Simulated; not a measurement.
Phonon calculation of LiGa

System: LiGa (4 atoms in the cell).
Method: DFT, PBEsol, PAW with the program's default frozen-core files, scalar-relativistic; harmonic phonons by finite displacements, no spin polarisation.

The structure derives from an entry of the Crystallography Open Database. It belongs to a series of runs on one base structure; here: volume scaled by 1.015, PAW files. Figures and captions count atoms from 1; the log counts them from 0 in places.

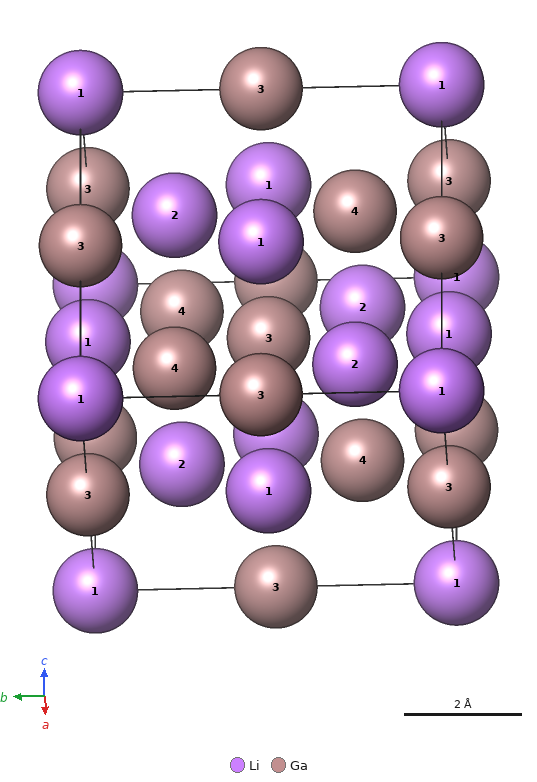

Fig. 1: The input geometry (spheres-only view of the cell 4 times as large as that of the calculation, set on its symmetry axes, seen at an oblique angle; atoms are numbered from 1 in the order of the input).

Input file
```yaml
crystal:
  lattice:
    - [0.0, 3.0916506149, 3.0916506149]
    - [3.0916506149, 0.0, 3.0916506149]
    - [3.0916506149, 3.0916506149, 0.0]
  atoms:
    - { symbol: Li, position: [0.0, 0.0, 0.0] }
    - { symbol: Li, position: [0.25, 0.25, 0.25] }
    - { symbol: Ga, position: [0.5, 0.5, 0.5] }
    - { symbol: Ga, position: [0.75, 0.75, 0.75] }
kpoints:
  mp_grid: { grid: [8, 8, 8] }
scf:
  occupations: { method: fermi_dirac, width: 0.08 }
hamiltonian:
  xc: pbesol
  pseudopotentials: { kind: paw }
phonons:
  supercell: [1, 1, 1]
```

Hardware: 1 thread of Arm Neoverse V1, 24 GiB of memory available, shared host.

Launched with:
```bash
dft run input.yaml --threads 1 --pin off --max-ram 3072MiB --backend cpu --events-out ev --progress --plain --runs-dir out
```

Output
```
Engine: dft, aarch64-unknown-linux-gnu
Pseudopotentials: kind: paw
Pseudopotential: Li, paw, valence charge 3, recommended cutoff 420 eV (normal), Li.paw
Pseudopotential: Ga, paw, valence charge 13, recommended cutoff 420 eV (normal), Ga.paw
Functional definition: PBEsol
  exchange = pbesol_x
  correlation = pbesol_c
Crystal: 4 atoms, lattice volume = 59.102 Å³
Basis set: ecut = 420 eV, 1139 PW (Γ), exchange–correlation on 60×60×60 points (8 copies of the dense FFT grid, shifted against one another)
Bands: 20, of which v1, the nominal top of the filled ones, is band 16 counted from 1 (15 counted from 0)
Symmetry: 48 space group operations
k-points: 29 of 512
Non-local potential: Li, projectors of the file, l = 0: 3, l = 1: 2, l = 2: 1
Non-local potential: Ga, projectors of the file, l = 0: 2, l = 1: 2, l = 2: 3, l = 3: 1
PAW form: soft (Blöchl's): semilocal exchange-correlation on the pseudo side does not see the compensation charge
PAW frozen core: Ga, regenerated for the run's functional, and the local potential with it (the file was generated under x = pbe(κ = 0.804, μ = 0.2195149727645171), c = pbe(β = 0.06672455060314922))
PAW one-centre angular grid: Li, 110 points (default); XC on 64 Gauss nodes
PAW one-centre angular grid: Ga, 590 points (default); XC on 64 Gauss nodes
Initial density: superposition of atomic densities (neutral atoms: chi_scale 0, normalization atom), corrected by the library's trained network
Initial wavefunctions: pseudopotential atomic-orbital guess
Functional: x = pbesol(κ = 0.804, μ = 0.12345679012345678), c = pbesol(β = 0.046)
SCF iter   1: F=—  HF=-7893.761804 eV  |F-HF|=—  |Δ(HF+E_count)|=         —  Δρ=3.11e-3  dr2=2.34e-3  ethr=1.77e-3  ⟨swp⟩=5.2  Hψ=2476  notcnv=0
preconditioner: auto → Kerker (q_TF=auto, 2.463 Å⁻¹)  [metal: Δε(μ)=0.059 eV  Ē_g=14.996 eV  σ=0.080 eV  W_gap=0.18  n_scr=14 (ndim 8)  ℏωp=25.6 eV  f_vac=0.000  D(μ)=0.81/eV (n_scr^D=0)]
SCF iter   2: F=—  HF=-7893.759822 eV  |F-HF|=—  |Δ(HF+E_count)|=   1.98e-3  Δρ=1.90e-3  dr2=1.06e-3  ethr=7.31e-6  ⟨swp⟩=2.0  Hψ=991  notcnv=0
SCF iter   3: F=—  HF=-7893.759595 eV  |F-HF|=—  |Δ(HF+E_count)|=   2.27e-4  Δρ=3.70e-4  dr2=9.89e-5  ethr=3.31e-6  ⟨swp⟩=2.1  Hψ=983  notcnv=0
SCF iter   4: F=—  HF=-7893.759597 eV  |F-HF|=—  |Δ(HF+E_count)|=   1.74e-6  Δρ=3.28e-4  dr2=6.25e-5  ethr=3.09e-7  ⟨swp⟩=2.0  Hψ=946  notcnv=0
SCF iter   5: F=—  HF=-7893.759552 eV  |F-HF|=—  |Δ(HF+E_count)|=   4.54e-5  Δρ=1.57e-4  dr2=1.76e-5  ethr=1.95e-7  ⟨swp⟩=2.0  Hψ=870  notcnv=0
SCF iter   6: F=—  HF=-7893.759543 eV  |F-HF|=—  |Δ(HF+E_count)|=   8.85e-6  Δρ=5.61e-5  dr2=1.37e-6  ethr=5.49e-8  ⟨swp⟩=2.0  Hψ=988  notcnv=0
SCF iter   7: F=—  HF=-7893.759538 eV  |F-HF|=—  |Δ(HF+E_count)|=   4.47e-6  Δρ=1.23e-5  dr2=7.44e-8  ethr=4.28e-9  ⟨swp⟩=2.0  Hψ=983  notcnv=0
SCF iter   8: F=—  HF=-7893.759538 eV  |F-HF|=—  |Δ(HF+E_count)|=   5.52e-8  Δρ=1.35e-6  dr2=4.11e-10  ethr=2.32e-10  ⟨swp⟩=2.0  Hψ=989  notcnv=0
SCF iter   9: F=-7893.759538 eV  HF=-7893.759538 eV  |F-HF|=9.91e-11  |Δ(HF+E_count)|=  2.73e-12  Δρ=4.47e-7  dr2=6.12e-11  ethr=1.00e-12  ⟨swp⟩=4.0  Hψ=2054  notcnv=0
SCF 1 converged in 9 iterations: F = -7893.759538 eV  dr2 = 6.12e-11
  greatest PAW one-centre occupation: 1.000 electrons in one spin orbital (limit 2), on the Li atom at site 1 (counted from 0), in its partial waves of l = 0
Symmetry: 4 space group operations
k-points: 95 of 512 (time reversal used)
Initial density: handed on by an earlier stage of this run
Initial wavefunctions: those handed on with the density
iter 1 solved again at ethr=1.58e-8 eV; its pass at ethr=3.10e-3 eV (dr2=5.06e-6 eV) is discarded
SCF iter   1: F=—  HF=-7893.759534 eV  |F-HF|=—  |Δ(HF+E_count)|=         —  Δρ=6.44e-5  dr2=4.95e-6  ethr=1.58e-8  ⟨swp⟩=2.0  Hψ=9907  notcnv=0
preconditioner: auto → Kerker (q_TF=auto, 2.463 Å⁻¹)  [metal: Δε(μ)=0.063 eV  Ē_g=15.030 eV  σ=0.080 eV  W_gap=0.20  n_scr=14 (ndim 8)  ℏωp=25.6 eV  f_vac=0.000  D(μ)=0.80/eV (n_scr^D=0)]
SCF iter   2: F=—  HF=-7893.759530 eV  |F-HF|=—  |Δ(HF+E_count)|=   3.90e-6  Δρ=4.27e-5  dr2=2.38e-6  ethr=1.55e-8  ⟨swp⟩=1.0  Hψ=1900  notcnv=0
SCF iter   3: F=—  HF=-7893.759531 eV  |F-HF|=—  |Δ(HF+E_count)|=   5.37e-7  Δρ=7.53e-6  dr2=3.66e-8  ethr=7.45e-9  ⟨swp⟩=2.0  Hψ=2287  notcnv=0
SCF iter   4: F=—  HF=-7893.759531 eV  |F-HF|=—  |Δ(HF+E_count)|=   4.27e-9  Δρ=2.64e-6  dr2=3.02e-9  ethr=1.14e-10  ⟨swp⟩=2.0  Hψ=3214  notcnv=0
SCF iter   5: F=—  HF=-7893.759531 eV  |F-HF|=—  |Δ(HF+E_count)|=   1.86e-9  Δρ=1.27e-6  dr2=7.51e-10  ethr=9.43e-12  ⟨swp⟩=2.0  Hψ=3234  notcnv=0
SCF iter   6: F=—  HF=-7893.759531 eV  |F-HF|=—  |Δ(HF+E_count)|=  2.88e-10  Δρ=4.96e-7  dr2=1.42e-10  ethr=2.35e-12  ⟨swp⟩=2.0  Hψ=2850  notcnv=0
SCF iter   7: F=—  HF=-7893.759531 eV  |F-HF|=—  |Δ(HF+E_count)|=  1.00e-11  Δρ=1.14e-7  dr2=1.01e-11  ethr=1.00e-12  ⟨swp⟩=2.0  Hψ=3218  notcnv=0
SCF iter   8: F=-7893.759531 eV  HF=-7893.759531 eV  |F-HF|=1.82e-12  |Δ(HF+E_count)|=  1.82e-12  Δρ=2.38e-8  dr2=5.41e-13  ethr=1.00e-12  ⟨swp⟩=5.0  Hψ=7643  notcnv=0
SCF 2 converged in 8 iterations: F = -7893.759531 eV  dr2 = 5.41e-13
  greatest PAW one-centre occupation: 1.000 electrons in one spin orbital (limit 2), on the Li atom at site 0 (counted from 0), in its partial waves of l = 0
iter 1 solved again at ethr=2.30e-8 eV; its pass at ethr=3.10e-3 eV (dr2=7.36e-6 eV) is discarded
SCF iter   1: F=—  HF=-7893.759529 eV  |F-HF|=—  |Δ(HF+E_count)|=         —  Δρ=2.06e-4  dr2=5.54e-6  ethr=2.30e-8  ⟨swp⟩=2.0  Hψ=9718  notcnv=0
preconditioner: auto → Kerker (q_TF=auto, 2.463 Å⁻¹)  [metal: Δε(μ)=0.058 eV  Ē_g=15.030 eV  σ=0.080 eV  W_gap=0.18  n_scr=14 (ndim 8)  ℏωp=25.6 eV  f_vac=0.000  D(μ)=0.80/eV (n_scr^D=0)]
SCF iter   2: F=—  HF=-7893.759526 eV  |F-HF|=—  |Δ(HF+E_count)|=   2.33e-6  Δρ=1.09e-4  dr2=2.02e-6  ethr=1.73e-8  ⟨swp⟩=1.0  Hψ=1900  notcnv=0
SCF iter   3: F=—  HF=-7893.759524 eV  |F-HF|=—  |Δ(HF+E_count)|=   2.01e-6  Δρ=1.11e-5  dr2=1.02e-7  ethr=6.32e-9  ⟨swp⟩=2.0  Hψ=3231  notcnv=0
SCF iter   4: F=—  HF=-7893.759524 eV  |F-HF|=—  |Δ(HF+E_count)|=   1.24e-8  Δρ=5.94e-6  dr2=1.68e-8  ethr=3.19e-10  ⟨swp⟩=2.0  Hψ=3216  notcnv=0
SCF iter   5: F=—  HF=-7893.759524 eV  |F-HF|=—  |Δ(HF+E_count)|=   1.55e-8  Δρ=2.11e-6  dr2=3.05e-9  ethr=5.25e-11  ⟨swp⟩=2.0  Hψ=3227  notcnv=0
SCF iter   6: F=—  HF=-7893.759524 eV  |F-HF|=—  |Δ(HF+E_count)|=  5.07e-10  Δρ=5.44e-7  dr2=2.17e-10  ethr=9.53e-12  ⟨swp⟩=3.0  Hψ=3312  notcnv=0
SCF iter   7: F=—  HF=-7893.759524 eV  |F-HF|=—  |Δ(HF+E_count)|=  3.73e-11  Δρ=1.22e-7  dr2=7.54e-12  ethr=1.00e-12  ⟨swp⟩=3.0  Hψ=3471  notcnv=0
SCF iter   8: F=—  HF=-7893.759524 eV  |F-HF|=—  |Δ(HF+E_count)|=  3.64e-12  Δρ=9.09e-8  dr2=3.20e-12  ethr=1.00e-12  ⟨swp⟩=5.0  Hψ=8124  notcnv=0
SCF iter   9: F=-7893.759524 eV  HF=-7893.759524 eV  |F-HF|=2.73e-12  |Δ(HF+E_count)|=  5.46e-12  Δρ=2.02e-8  dr2=2.97e-13  ethr=1.00e-12  ⟨swp⟩=4.9  Hψ=7725  notcnv=0
SCF 3 converged in 9 iterations: F = -7893.759524 eV  dr2 = 2.97e-13
SCF converged after 9 iterations
Free energy (F): -7893.759538 eV
Harris-Foulkes:  -7893.759538 eV  (|F-HF|=9.91e-11)
Internal energy: -7893.742626 eV  (E = F + TS)
E sigma→0 (E₀):  -7893.751082 eV
Entropy (-TS):   -0.016912 eV (-4.228 meV/atom)
Fermi energy:    8.267541 eV
--- Per-component energies (eV) ---
  E_band       = -267.628541
  E_kinetic    = 277.180542
  E_local      = -4225.600689  (includes V_loc(G=0)·N_el)
  E_nonlocal   = 781.450670
  E_hartree    = 1942.174136
  E_xc         = -159.952477
  E_vxc        = -145.893355  (∫ρ·V_xc dr)
  E_paw        = -3934.140366  (= ΣΔE_a)
  E_vpaw       = -839.113022  (= ΣTr[D̂ρ^β])
  E_aug_tail   = -0.000289  (compensation charges beyond the density's cutoff)
  E_ewald      = -2576.580110
  E_core_change = 1.725956  (= ΣΔE_core)
  E_smearing   = -0.016912  (= −TS)
  E_closure    = 0.000000  (closes the sum)
  Σ components = -7893.759538   (vs F -7893.759538, Δ=0.00e0)
--- Forces (eV/Å), atoms counted from 1 ---
  atom   1  Li    -0.00000000     0.00000000     0.00000000
  atom   2  Li    -0.00000000     0.00000000     0.00000000
  atom   3  Ga     0.00000000    -0.00000000    -0.00000000
  atom   4  Ga     0.00000000    -0.00000000    -0.00000000
  max |Σ_I F_I| component: 2.78e-17 eV/Å
--- Band table (eV; the first three rows and the last of 29) ---
  k-point 0: bands = ["-38.3762", "-38.3215", "-7.2415", "-7.2415", "-7.2415", "-7.2182", "-7.2182", "-7.0001", "-7.0001", "-7.0001", "-6.9515", "-6.9515", "-2.1902", "8.7865", "8.7865", "8.7865", "8.8774", "9.3177", "9.3177", "9.3177"]
  k-point 1: bands = ["-38.3746", "-38.3230", "-7.2538", "-7.2538", "-7.2391", "-7.2016", "-7.2016", "-7.0053", "-7.0053", "-7.0033", "-6.9479", "-6.9479", "-2.0396", "6.5202", "8.1746", "8.1746", "8.8999", "10.0517", "10.0517", "11.4424"]
  k-point 2: bands = ["-38.3704", "-38.3272", "-7.2639", "-7.2639", "-7.2340", "-7.1832", "-7.1832", "-7.0119", "-7.0119", "-7.0102", "-6.9430", "-6.9430", "-1.6009", "4.4116", "7.6336", "7.6336", "8.5713", "10.0605", "10.0605", "12.4258"]
  k-point 28: bands = ["-38.3486", "-38.3486", "-7.2926", "-7.2926", "-7.1559", "-7.1559", "-7.0949", "-7.0949", "-7.0545", "-7.0545", "-6.9098", "-6.9098", "1.1114", "1.1114", "4.4774", "4.4774", "10.4179", "10.4179", "12.1163", "12.1163"]
--- Phonons: 2 displaced members + reference (amplitude 0.0025 Å, Σ member SCF iterations 17) ---
  symmetry images taken by strict's conditions (phonons.symmetry_images: auto; settled by no image being taken that strict refuses)
  ASR residual: 1.380e-4 → 0.000e0 eV/Å²; symmetrization residual: 2.472e-5 eV/Å²
  largest component of a force at the reference: 1.9e-17 eV/Å
  ASR residual per site (eV/Å²): 1.38e-4 1.38e-4 7.66e-5 7.66e-5
  Γ frequencies (cm⁻¹): 0.00 0.00 0.00 166.32 166.32 166.32 245.08 245.08 245.08 358.87 358.87 358.87
  density of states and harmonic sums: on the 17×17×17 q-mesh, interpolated from the force constants of a 1×1×1 supercell (no non-analytic term)
  largest difference from the sums on the solved wave vectors: F 5.27e-1 eV, S 7.85e-4 and C_V 2.58e-4 eV/K
  zero-point energy: 0.158726 eV/cell   skipped modes (ω ≤ 0): 3   left out of the sums: 5.09e-5 of the cell's modes: C_V's classical limit lies that fraction below 3 k_B per atom; for a crystal, a wire or a layer, F and S can be off by more, and a phonons.interpolated_qmesh denser along its periods is the remedy for the sampling
```

Results in brief

```csv
quantity,value
outcome,converged
space group (tolerance 0.01 Å),Fd-3m (227)
electrons treated,32
free energy,−7893.7595 eV
Fermi energy,8.268 eV
largest force (length of the vector),under 0.001 eV/Å
wall time,28 s
peak memory,0.41 GiB
```
